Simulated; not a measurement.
## BiPO4 (P2_1/m): Te_O, q = +1

How does the lattice of BiPO4 (P2_1/m) respond to Te_O at charge +1, and which states lie at the filling edge? The model is a cell of 72 host atoms with 1 O taken out and 1 Te put in.

Main program and level: unnamed code; plane-wave PAW DFT, PBEsol; relaxation and single points of a defect supercell at fixed charge in a uniform background.

## Step 1: Starting point

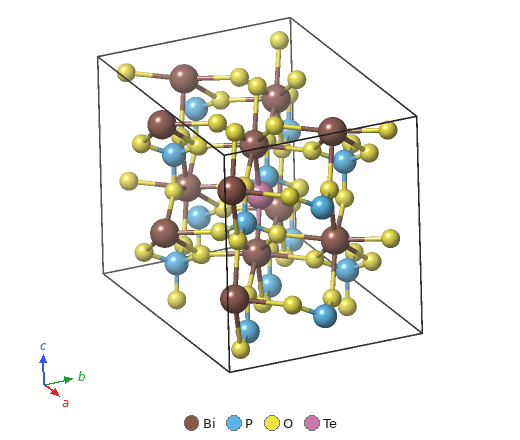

The cell as given, slightly off an axis (bismuth brown, phosphorus blue, oxygen yellow, tellurium pink). Some periodic images of atoms are drawn too.

The cell holds 72 atoms: 12 Bi, 12 P, 47 O and 1 Te. Cell: a = 11.875 Å, b = 8.609 Å, c = 9.460 Å, α = 87.0°, β = 94.4°, γ = 85.9°. It derives from BiPO4 (space group P2_1/m). Nearest the centre at fractional (0.638, 0.612, 0.659): Te71 at 0.00 Å, P47 at 1.54 Å, Bi6 at 2.42 Å, O53 at 2.47 Å, O56 at 2.57 Å, O59 at 2.57 Å, Bi42 at 2.68 Å, O57 at 2.87 Å. The cell carries charge +1.

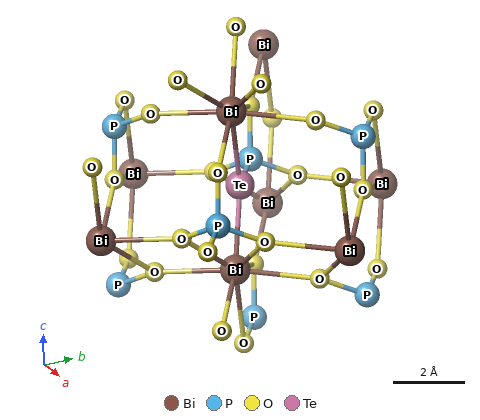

The atoms within 5 Å of the centre.

Known beforehand: the electronic dielectric constant, (4.41, 4.08, 4.45), and the static one, principal values (15.83, 29.24, 75.95), from a response run on this crystal (DFPT, PBEsol) at that run's own cell.

The cell's shortest repeat is 8.6 Å.

The run is spin-polarised, with the moment locked to 1 μB.

## Step 2: Geometry, PBEsol

Each atom starts 0.05 Å or so off its site in a random direction. Forces are taken at one point at (¼, ¼, ¼). The cell holds 1 electron fewer than the neutral one, with a uniform background that keeps it neutral on the whole. The electron count is odd, so at least one spin is unpaired; this run locks the moment at 1 μB.

Input file qp1_M1.relax/input.yaml:

```yaml
crystal:
  lattice:
    - [9.44390694, 7.19842271, -0.04803757]
    - [-4.72195347, 7.19842271, 0.02401879]
    - [-0.85945361, 0.0, 9.42134365]
  atoms:
    - { symbol: Bi, position: [0.29538225, 0.45461775, 0.06678718] }
    - { symbol: Bi, position: [0.62871558, 0.12128442, 0.06678718] }
    - { symbol: Bi, position: [0.96204891, 0.78795109, 0.06678718] }
    - { symbol: Bi, position: [0.03795109, 0.21204891, 0.43321282] }
    - { symbol: Bi, position: [0.37128442, 0.87871558, 0.43321282] }
    - { symbol: Bi, position: [0.70461775, 0.54538225, 0.43321282] }
    - { symbol: P, position: [0.13639872, 0.61360128, 0.32707914] }
    - { symbol: P, position: [0.46973205, 0.28026795, 0.32707914] }
    - { symbol: P, position: [0.80306538, 0.94693462, 0.32707914] }
    - { symbol: P, position: [0.19693462, 0.05306538, 0.17292086] }
    - { symbol: P, position: [0.53026795, 0.71973205, 0.17292086] }
    - { symbol: P, position: [0.86360128, 0.38639872, 0.17292086] }
    - { symbol: O, position: [0.1315654, 0.45024446, 0.40500711] }
    - { symbol: O, position: [0.46489873, 0.11691113, 0.40500711] }
    - { symbol: O, position: [0.79823207, 0.7835778, 0.40500711] }
    - { symbol: O, position: [0.18534699, 0.06465301, 0.33344211] }
    - { symbol: O, position: [0.51868032, 0.73131968, 0.33344211] }
    - { symbol: O, position: [0.85201366, 0.39798634, 0.33344211] }
    - { symbol: O, position: [0.08964118, 0.99216869, 0.09499289] }
    - { symbol: O, position: [0.42297451, 0.65883536, 0.09499289] }
    - { symbol: O, position: [0.75630784, 0.32550202, 0.09499289] }
    - { symbol: O, position: [0.20176793, 0.2164222, 0.09499289] }
    - { symbol: O, position: [0.53510127, 0.88308887, 0.09499289] }
    - { symbol: O, position: [0.8684346, 0.54975554, 0.09499289] }
    - { symbol: O, position: [0.24369216, 0.67449798, 0.40500711] }
    - { symbol: O, position: [0.57702549, 0.34116464, 0.40500711] }
    - { symbol: O, position: [0.91035882, 0.00783131, 0.40500711] }
    - { symbol: O, position: [0.14798634, 0.60201366, 0.16655789] }
    - { symbol: O, position: [0.48131968, 0.26868032, 0.16655789] }
    - { symbol: O, position: [0.81465301, 0.93534699, 0.16655789] }
    - { symbol: O, position: [0.02889477, 0.72110523, 0.34119355] }
    - { symbol: O, position: [0.3622281, 0.3877719, 0.34119355] }
    - { symbol: O, position: [0.69556144, 0.05443856, 0.34119355] }
    - { symbol: O, position: [0.30443856, 0.94556144, 0.15880645] }
    - { symbol: O, position: [0.6377719, 0.6122281, 0.15880645] }
    - { symbol: O, position: [0.97110523, 0.27889477, 0.15880645] }
    - { symbol: Bi, position: [0.29538225, 0.45461775, 0.56678718] }
    - { symbol: Bi, position: [0.62871558, 0.12128442, 0.56678718] }
    - { symbol: Bi, position: [0.96204891, 0.78795109, 0.56678718] }
    - { symbol: Bi, position: [0.03795109, 0.21204891, 0.93321282] }
    - { symbol: Bi, position: [0.37128442, 0.87871558, 0.93321282] }
    - { symbol: Bi, position: [0.70461775, 0.54538225, 0.93321282] }
    - { symbol: P, position: [0.13639872, 0.61360128, 0.82707914] }
    - { symbol: P, position: [0.46973205, 0.28026795, 0.82707914] }
    - { symbol: P, position: [0.80306538, 0.94693462, 0.82707914] }
    - { symbol: P, position: [0.19693462, 0.05306538, 0.67292086] }
    - { symbol: P, position: [0.53026795, 0.71973205, 0.67292086] }
    - { symbol: P, position: [0.86360128, 0.38639872, 0.67292086] }
    - { symbol: O, position: [0.1315654, 0.45024446, 0.90500711] }
    - { symbol: O, position: [0.46489873, 0.11691113, 0.90500711] }
    - { symbol: O, position: [0.79823207, 0.7835778, 0.90500711] }
    - { symbol: O, position: [0.18534699, 0.06465301, 0.83344211] }
    - { symbol: O, position: [0.51868032, 0.73131968, 0.83344211] }
    - { symbol: O, position: [0.85201366, 0.39798634, 0.83344211] }
    - { symbol: O, position: [0.08964118, 0.99216869, 0.59499289] }
    - { symbol: O, position: [0.42297451, 0.65883536, 0.59499289] }
    - { symbol: O, position: [0.75630784, 0.32550202, 0.59499289] }
    - { symbol: O, position: [0.20176793, 0.2164222, 0.59499289] }
    - { symbol: O, position: [0.53510127, 0.88308887, 0.59499289] }
    - { symbol: O, position: [0.8684346, 0.54975554, 0.59499289] }
    - { symbol: O, position: [0.24369216, 0.67449798, 0.90500711] }
    - { symbol: O, position: [0.57702549, 0.34116464, 0.90500711] }
    - { symbol: O, position: [0.91035882, 0.00783131, 0.90500711] }
    - { symbol: O, position: [0.14798634, 0.60201366, 0.66655789] }
    - { symbol: O, position: [0.48131968, 0.26868032, 0.66655789] }
    - { symbol: O, position: [0.81465301, 0.93534699, 0.66655789] }
    - { symbol: O, position: [0.02889477, 0.72110523, 0.84119355] }
    - { symbol: O, position: [0.3622281, 0.3877719, 0.84119355] }
    - { symbol: O, position: [0.69556144, 0.05443856, 0.84119355] }
    - { symbol: O, position: [0.30443856, 0.94556144, 0.65880645] }
    - { symbol: Te, position: [0.6377719, 0.6122281, 0.65880645] }
    - { symbol: O, position: [0.97110523, 0.27889477, 0.65880645] }
  host:
    repeats: [1, 1, 2]
    atoms:
      - { symbol: Bi, position: [0.29538225, 0.45461775, 0.13357436] }
      - { symbol: Bi, position: [0.62871558, 0.12128442, 0.13357436] }
      # ... 34 more atoms of the perfect host
total_charge: 1
basis:
  ecutwfc: 420
  xc_grid: 2
hamiltonian:
  xc: pbesol
kpoints:
  mp_grid: { grid: [1, 1, 1], shift: [0.25, 0.25, 0.25] }
magnetization:
  spin_polarized: true
  initial_magnetization: 1
  spin_locking: { lock_magnetization: hard }
scf:
  occupations: { method: fixed }
  max_iter: 60
output:
  forces: true
  charged_corrections:
    epsilon: [4.41, 4.08, 4.45]
    static_epsilon: [[43.13, 0.0, -29.93], [0.0, 29.24, 0.0], [-29.93, 0.0, 48.65]]
    defect_position: [0.637772, 0.612228, 0.658806]
relax:
  f_tol: 0.02
  max_steps: 80
  random_displacement: { amplitude: 0.05, seed: 9701 }
checkpoint:
  write: "../qp1_M1.relax.run"
  compress: false
  write_wavefunctions: true
  write_every: 100000
```

Started as:

```console
$ dft run input.yaml --threads 4 --pin off --max-ram 7536MiB --backend cpu --events-out ev --progress --plain --runs-dir out
```

Numbers of over 12 decimals in the logs are rounded to 6 here.

The log of the run:

```text
[... repeated set-up lines and file paths are left out, and long positions are rounded to six places ...]
Engine: dft, aarch64-unknown-linux-gnu
Pseudopotentials: kind: paw
Pseudopotential: Bi, paw, valence charge 15, recommended cutoff 420 eV (normal), Bi.paw
Pseudopotential: P, paw, valence charge 5, recommended cutoff 420 eV (normal), P.paw
Pseudopotential: O, paw, valence charge 6, recommended cutoff 420 eV (normal), O.paw
Pseudopotential: Te, paw, valence charge 16, recommended cutoff 420 eV (normal), Te.paw
Functional definition: PBEsol
  exchange = pbesol_x
  correlation = pbesol_c
Crystal: 72 atoms, lattice volume = 960.266 Å³
Basis set: ecut = 420 eV, 18785 PW (Γ), exchange–correlation on 160×120×128 points (8 copies of the dense FFT grid, shifted against one another)
Bands: 341, of which v1, the nominal top of the filled ones, is band 269 counted from 1 (268 counted from 0)
Symmetry: 1 space group operations
k-points: 1
Non-local potential: Bi, projectors of the file, l = 0: 2, l = 1: 2, l = 2: 2, l = 3: 2
Non-local potential: P, projectors of the file, l = 0: 2, l = 1: 2, l = 2: 2
Non-local potential: O, projectors of the file, l = 0: 2, l = 1: 2, l = 2: 1
Non-local potential: Te, projectors of the file, l = 0: 2, l = 1: 2, l = 2: 2, l = 3: 2
PAW form: soft (Blöchl's): semilocal exchange-correlation on the pseudo side does not see the compensation charge
PAW frozen core: Bi, regenerated for the run's functional, and the local potential with it (the file was generated under x = pbe(κ = 0.804, μ = 0.219515), c = pbe(β = 0.066725))
PAW frozen core: P, regenerated for the run's functional, and the local potential with it (the file was generated under x = pbe(κ = 0.804, μ = 0.219515), c = pbe(β = 0.066725))
PAW frozen core: O, regenerated for the run's functional, and the local potential with it (the file was generated under x = pbe(κ = 0.804, μ = 0.219515), c = pbe(β = 0.066725))
PAW frozen core: Te, regenerated for the run's functional, and the local potential with it (the file was generated under x = pbe(κ = 0.804, μ = 0.219515), c = pbe(β = 0.066725))
PAW one-centre angular grid: Bi, 590 points (default); XC on 64 Gauss nodes
PAW one-centre angular grid: P, 110 points (default); XC on 64 Gauss nodes
PAW one-centre angular grid: O, 110 points (default); XC on 64 Gauss nodes
PAW one-centre angular grid: Te, 590 points (default); XC on 64 Gauss nodes
Initial density: superposition of atomic densities (chi_scale 0.1, normalization cell, long waves kept (reshape's long-wave potential 0.77 eV rms))
Starting moments: Σ|m| = 1 μB on 72 of 72 sites
Initial wavefunctions: pseudopotential atomic-orbital guess
Functional: x = pbesol(κ = 0.804, μ = 0.123457), c = pbesol(β = 0.046)
SCF iter   1: F=—  HF=-189076.394857 eV  |F-HF|=—  |Δ(HF+E_count)|=         —  Δρ=4.19e-2 (↑4.16e-2 ↓4.19e-2)  dr2=7.79e1  dr2_m=7.20e-2  M=1.000 μB ∫|m|=1.034 μB  β_m=0.30  ethr=3.10e-3  ⟨swp⟩=7.0  Hψ=2586  notcnv=0  defer=140
preconditioner: auto → Resta (q_TF=auto, 2.476 Å⁻¹)  ε∞=3.3  [insulator: Δε(μ)=0.063 eV  Ē_g=18.299 eV  n_scr=246 (ndim 8)  ℏωp=27.5 eV  f_vac=0.020  ε∞_Penn≈3.3]
spin=Collinear: Resta preconditioning applied to the charge; magnetization (m = ρ↑ − ρ↓) channel mixes plain (no charge-response kernel on spin).
SCF iter   2: F=—  HF=-189061.071808 eV  |F-HF|=—  |Δ(HF+E_count)|=    1.53e1  Δρ=2.48e-2 (↑2.46e-2 ↓2.48e-2)  dr2=2.48e1  dr2_m=1.94e-2  M=1.000 μB ∫|m|=1.034 μB  β_m=0.46  ethr=3.10e-3  ⟨swp⟩=4.0  Hψ=1277  notcnv=0  defer=138
SCF iter   3: F=—  HF=-189055.276998 eV  |F-HF|=—  |Δ(HF+E_count)|=    5.79e0  Δρ=1.13e-2 (↑9.49e-3 ↓1.13e-2)  dr2=3.03e0  dr2_m=7.58e-2  M=1.000 μB ∫|m|=1.113 μB  β_m=0.49  ethr=3.10e-3  ⟨swp⟩=5.0  Hψ=1862  notcnv=0  defer=134
SCF iter   4: F=—  HF=-189054.803519 eV  |F-HF|=—  |Δ(HF+E_count)|=   4.73e-1  Δρ=4.59e-3 (↑4.59e-3 ↓4.41e-3)  dr2=4.71e-1  dr2_m=2.06e-2  M=1.000 μB ∫|m|=1.095 μB  β_m=0.59  ethr=5.65e-4  ⟨swp⟩=4.0  Hψ=1388  notcnv=0  defer=141
SCF iter   5: F=—  HF=-189054.825779 eV  |F-HF|=—  |Δ(HF+E_count)|=   2.23e-2  Δρ=2.05e-3 (↑1.50e-3 ↓2.05e-3)  dr2=9.79e-2  dr2_m=2.72e-3  M=1.000 μB ∫|m|=1.076 μB  β_m=0.59  ethr=8.76e-5  ⟨swp⟩=3.5  Hψ=1184  notcnv=0  defer=141
SCF iter   6: F=—  HF=-189054.834370 eV  |F-HF|=—  |Δ(HF+E_count)|=   8.59e-3  Δρ=6.66e-4 (↑6.49e-4 ↓6.66e-4)  dr2=1.59e-2  dr2_m=1.78e-4  M=1.000 μB ∫|m|=1.071 μB  β_m=0.62  ethr=1.82e-5  ⟨swp⟩=4.0  Hψ=1026  notcnv=0  defer=141
SCF iter   7: F=—  HF=-189054.838504 eV  |F-HF|=—  |Δ(HF+E_count)|=   4.13e-3  Δρ=3.62e-4 (↑3.15e-4 ↓3.62e-4)  dr2=4.06e-3  dr2_m=4.73e-5  M=1.000 μB ∫|m|=1.069 μB  β_m=0.63  ethr=2.95e-6  ⟨swp⟩=3.0  Hψ=1131  notcnv=0  defer=141
SCF iter   8: F=—  HF=-189054.840264 eV  |F-HF|=—  |Δ(HF+E_count)|=   1.76e-3  Δρ=1.33e-4 (↑1.14e-4 ↓1.33e-4)  dr2=5.79e-4  dr2_m=4.03e-6  M=1.000 μB ∫|m|=1.069 μB  β_m=0.68  ethr=7.55e-7  ⟨swp⟩=2.0  Hψ=1046  notcnv=0  defer=141
SCF iter   9: F=—  HF=-189054.840721 eV  |F-HF|=—  |Δ(HF+E_count)|=   4.57e-4  Δρ=6.61e-5 (↑5.66e-5 ↓6.61e-5)  dr2=1.34e-4  dr2_m=9.22e-7  M=1.000 μB ∫|m|=1.068 μB  β_m=0.63  ethr=1.08e-7  ⟨swp⟩=3.0  Hψ=959  notcnv=0  defer=141
[...]
relax step  16: F+E_penalty+E_count = -189071.91845569 eV  Δ(F+E_penalty+E_count) = -1.240e-3 eV  max|allowed force component| = 2.787e-2 eV/Å  Δτ_max = 0.0116 Å  (6 SCF iters, dr2 threshold 4.26e-7 eV, accepted)
relax step  17: F+E_penalty+E_count = -189071.91908860 eV  Δ(F+E_penalty+E_count) = -6.329e-4 eV  max|allowed force component| = 4.925e-2 eV/Å  Δτ_max = 0.0104 Å  (7 SCF iters, accepted)
relax step  18: F+E_penalty+E_count = -189071.91966342 eV  Δ(F+E_penalty+E_count) = -5.748e-4 eV  max|allowed force component| = 5.528e-2 eV/Å  Δτ_max = 0.0180 Å  (6 SCF iters, dr2 threshold 1.22e-6 eV, accepted)
relax step  19: F+E_penalty+E_count = -189071.91993552 eV  Δ(F+E_penalty+E_count) = -2.721e-4 eV  max|allowed force component| = 4.196e-2 eV/Å  Δτ_max = 0.0086 Å  (5 SCF iters, dr2 threshold 3.06e-6 eV, accepted)
relax step  20: F+E_penalty+E_count = -189071.92021622 eV  Δ(F+E_penalty+E_count) = -2.807e-4 eV  max|allowed force component| = 2.986e-2 eV/Å  Δτ_max = 0.0041 Å  (5 SCF iters, dr2 threshold 1.01e-6 eV, accepted)
relax step  21: F+E_penalty+E_count = -189071.92042091 eV  Δ(F+E_penalty+E_count) = -2.047e-4 eV  max|allowed force component| = 1.334e-2 eV/Å  Δτ_max = 0.0072 Å  (6 SCF iters, dr2 threshold 4.52e-7 eV, accepted)
[...]
relax step  22: F+E_penalty+E_count = -189071.92042101 eV  Δ(F+E_penalty+E_count) = -1.047e-7 eV  max|allowed force component| = 1.334e-2 eV/Å  Δτ_max = 0.0000 Å  (2 SCF iters, accepted)
NSCF: frozen V_eff on 1 k-points
the band table was solved once a step of the walk had ended and its energy, with any forces and stress, was formed, with the checks that follow a solve (3116 applications of the Hamiltonian). They found nothing against the state; [...]
SCF converged after 2 iterations
Magnetization: 1.0000 μB (269.0000 up, 268.0000 down)
Absolute magnetization: 1.0793 μB (∫|ρ↑−ρ↓|, with the PAW one-centre terms)
Spin contamination: 0.0021 ħ² per cell (⟨S²⟩ above its minimum at these occupations)
Per-site moments (μB) at R_I (Å): [(4.459411620950134e-5, 0.979653), (0.000124956, 0.965768), (0.000682582, 0.973880), [... 69 left out ...]
Free energy (F): -189071.920421 eV
Harris-Foulkes:  -189071.920421 eV  (|F-HF|=4.69e-8)
Internal energy: -189071.920421 eV  (E = F + TS)
E sigma→0 (E₀):  -189071.920421 eV
Fermi energy:    7.852916 (↑ 7.852916, ↓ 7.613857) eV
--- Per-component energies (eV) ---
  E_band       = -2093.326640
  E_kinetic    = 13032.142469
  E_local      = -37917.784521  (includes V_loc(G=0)·N_el)
  E_nonlocal   = 9137.871385
  E_hartree    = 13139.992179
  E_xc         = -6130.278483
  E_vxc        = -7012.873837  (∫ρ·V_xc dr)
  E_paw        = -144513.629184  (= ΣΔE_a)
  E_vpaw       = -5612.776088  (= ΣTr[D̂ρ^β])
  E_aug_tail   = 0.109628  (compensation charges beyond the density's cutoff)
  E_ewald      = -35824.007421
  E_core_change = 3.663526  (= ΣΔE_core)
  E_smearing   = -0.000000  (= −TS)
  E_closure    = 0.000000  (closes the sum)
  E_deformation_potential = 14.788610  (in the stress; not in F)
  Σ components = -189071.920421   (vs F -189071.920421, Δ=0.00e0)
--- Forces (eV/Å), atoms counted from 1 ---
  atom   1  Bi     0.00821694    -0.00106146    -0.00068979
  atom   2  Bi    -0.00822622    -0.00173489    -0.00504400
  [... 3 atoms left out ...]
  atom   6  Bi    -0.01285755     0.00165457     0.00192449
  [... 35 atoms left out ...]
  atom  42  Bi    -0.01333934    -0.00217187    -0.00046663
  [... 4 atoms left out ...]
  atom  47  P     -0.00588173     0.00698893     0.01237180
  atom  48  P     -0.00741625    -0.00219620    -0.01246593
  [... 4 atoms left out ...]
  atom  53  O      0.00102651     0.00126126    -0.00654232
  [... 2 atoms left out ...]
  atom  56  O     -0.00136975    -0.00113435    -0.00466824
  atom  57  O      0.00496653    -0.00086065     0.01088529
  [... 1 atom left out ...]
  atom  59  O     -0.00033354    -0.00635408    -0.00301839
  atom  60  O      0.00611426     0.00370974     0.00792112
  [... 10 atoms left out ...]
  atom  71  Te     0.00376712    -0.00094356    -0.00583460
  [... 1 atom left out ...]
  max |Σ_I F_I| component: 6.24e-5 eV/Å
--- Charged-cell corrections in eV (Makov–Payne, q = +1.000 e, ε = [[43.130, 0.000, -29.930], [0.000, 29.240, 0.000], [-29.930, 0.000, 48.650]]) ---
  F (periodic)     = -189071.920421  (uncorrected; the corrections below are reported, never added to it)
  E_corr1          = +0.062602  (monopole, q²α_M/2ε̄L, of the cell on which ε is isotropic)
  F Makov-Payne    = -189071.857819  (F + E_corr1; no measured alignment; for a localised charge, not one spread in a band: unchecked)
  no potential alignment in this run, which stands beside a crystal: run the host's input off dft write-host-input, and read the two finished runs by dft place-levels (neither reads a slab, a wire or a sheet, whose cell leaves a vacuum)
--- Band table (eV) ---
  k-point 0 ↑: bands = ["-28.4092", "-28.4023", "-28.2868", "-28.2158", [... 333 left out ...] "17.0923", "17.1307", "17.1504", "17.2174"]
  k-point 0 ↓: bands = ["-28.3028", "-28.2917", "-28.2000", "-28.1667", [... 333 left out ...] "17.1030", "17.1383", "17.1582", "17.2254"]
--- Relaxed structure (22 steps of the walk, 21 accepted, 0 SCFs on fresh bases) ---
  F+E_penalty+E_count = -189071.92042101 eV   max|allowed force component| = 1.334e-2 eV/Å
  atoms:
    - { symbol: Bi, position: [0.294605, 0.455339, 0.065269] }
    - { symbol: Bi, position: [0.626158, 0.114161, 0.068397] }
    [... 3 atoms left out ...]
    - { symbol: Bi, position: [0.710871, 0.525908, 0.382274] }
    [... 35 atoms left out ...]
    - { symbol: Bi, position: [0.712033, 0.531384, 0.947346] }
    [... 4 atoms left out ...]
    - { symbol: P, position: [0.506146, 0.746013, 0.683287] }
    - { symbol: P, position: [0.869787, 0.376701, 0.668680] }
    [... 4 atoms left out ...]
    - { symbol: O, position: [0.497340, 0.730870, 0.843121] }
    [... 2 atoms left out ...]
    - { symbol: O, position: [0.417488, 0.663997, 0.593773] }
    - { symbol: O, position: [0.754289, 0.333532, 0.594947] }
    [... 1 atom left out ...]
    - { symbol: O, position: [0.509209, 0.913308, 0.615156] }
    - { symbol: O, position: [0.895960, 0.527090, 0.584766] }
    [... 10 atoms left out ...]
    - { symbol: Te, position: [0.696323, 0.666581, 0.648977] }
    [... 1 atom left out ...]
```

Run time: 11 min. Hardware: 4 threads of Arm Neoverse V2, shared host; peak memory 3.1 GiB.

[end of part 1 of 2]

[Logs are printed without paths, hosts, clocks, repeated set-up lines and the standing remarks that a program may print on its own settings, such as how far it seeks lower states.]

[Hosts, paths, dates, database ids (printed as entryN), source tags and the programs' standing remarks are cut or masked in the printed files.]

[A defect's name tells the site on which it was built; relaxed atoms can leave that site.]

[For some hosts the program warned that the k-mesh of the response run may be too coarse for force constants and the static dielectric constant; such warnings are not shown here.]
